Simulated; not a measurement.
# Relaxation around Lu on the Mg site in MgO

Lu on the Mg site in MgO, a crystal with space group Fm3̄m: charge state +1, in a supercell of 54 atoms. The atoms were relaxed with r²SCAN.

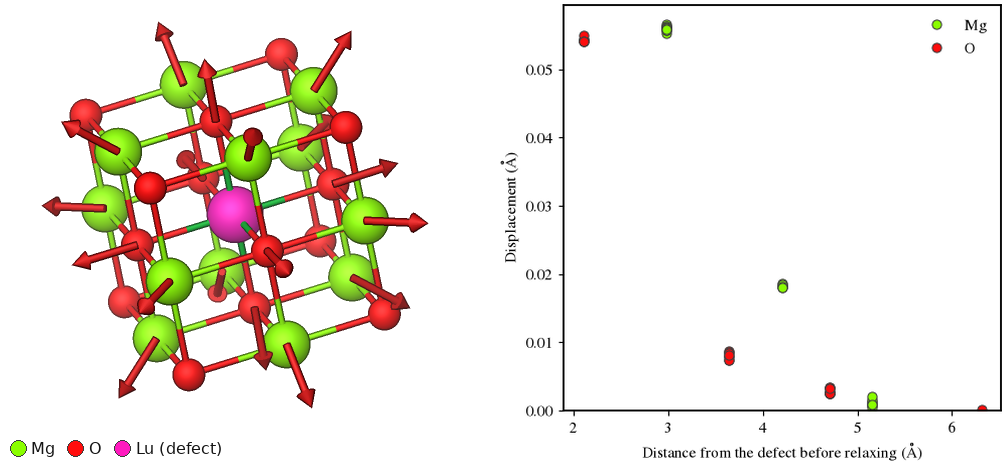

Left: the surroundings of the defect before relaxing, with arrows 26 times as long as the displacements. Right: how far each other atom moves.

The nearest neighbours of the Lu atom are six O. Their distance from it grows from 2.10 to 2.16 Å on average. The largest displacement of another atom is 0.06 Å; beyond 4.5 Å, half the shortest distance between a defect and its periodic image, no atom moves by more than 0.01 Å.

Run time: 63 s on 4 threads of Arm Neoverse V1, shared host (relaxation of atoms, r2SCAN, LuMg26O27, 54 atoms, charge +1, k-mesh 1×1×1, cutoff 500 eV).
